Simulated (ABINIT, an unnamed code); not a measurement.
Two runs on BaF2 (Frankdicksonite).

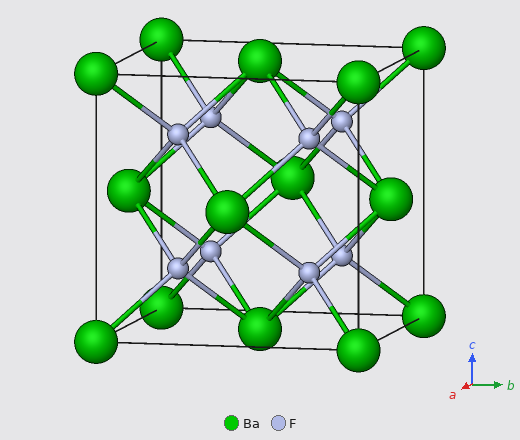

The structure (barium green, fluorine light blue). Some periodic images of atoms are drawn too.

```
Ba F
1.0
     0.00000    3.10005    3.10005
     3.10005    0.00000    3.10005
     3.10005    3.10005    0.00000
Ba F
1 2
Direct
  0.00000 0.00000 0.00000
  0.25000 0.25000 0.25000
  0.75000 0.75000 0.75000
```

The cell and positions come from the Crystallography Open Database and are kept as given unless a step says otherwise. Spin-orbit coupling is left out unless a run names it.

The first (ABINIT, G0W0 on LDA, norm-conserving files, 4×4×4 mesh, 67 bands, screening to 114.3 eV, Godby-Needs plasmon pole) moved the gap on the mesh from 6.43 eV to 9.64 eV.

Question: What gap does the second give (ABINIT, G0W0 on LDA, norm-conserving files, 4×4×4 mesh, 147 bands, screening to 176.9 eV, Godby-Needs plasmon pole)?

9.64 eV, that is +0.01 eV from the first. More bands and a higher cutoff deepen the correlation part, unequally for the two edges.

In the G0W0 run levels were corrected at 2 k points alone, so a gap called «on the mesh» is the least over those, and an edge elsewhere would be missed.

The many-body steps are scalar-relativistic: spin-orbit coupling is not in them.

Wall times in the study that this comes from, which may hold more runs than are used here (ABINIT, LDA, BaF2, 3 atoms, cutoff 36 Ha), all on 4 MPI ranks of Arm Neoverse V2, shared host:

| run | k-mesh | bands | screening cutoff | frequencies | wall time |
| --- | --- | --- | --- | --- | --- |
| SCF | 6×6×6 | – | – | – | 9.9 s |
| states at fixed density | 4×4×4 | 155 | – | – | 85 s |
| screening | 4×4×4 | 67 | 4.2 Ha | plasmon pole | 14 s |
| G0W0 self-energy | 4×4×4 | 67 | 4.2 Ha | plasmon pole | 6.1 s |
| screening | 4×4×4 | 147 | 6.5 Ha | plasmon pole | 44 s |
| G0W0 self-energy | 4×4×4 | 147 | 6.5 Ha | plasmon pole | 27 s |

Each time is that of one step. Some steps read the files of earlier runs, which need not all be listed here.

[Paths, hosts, dates, memory and timing lines, banners, echoed tables and standing remarks are left out of the program output.]

[Logs are printed without paths, hosts, clocks, repeated set-up lines and the standing remarks that a program may print on its own settings, such as how far it seeks lower states.]

[Runs of the session that timed out or met a known fault of the program may be left out.]

[Hosts, paths, dates, database ids (printed as entryN), source tags and the programs' standing remarks are cut or masked in the printed files.]

[G0W0 gaps are taken among the corrected bands and points alone; a level outside them can change the order at an edge.]

[Where the unnamed code stands beside ABINIT at settings called matched, ABINIT's density can come from a denser mesh and the files from another edition; pairs whose starting gaps differed by over 0.03 eV were left out, so agreement reads better than it is.]
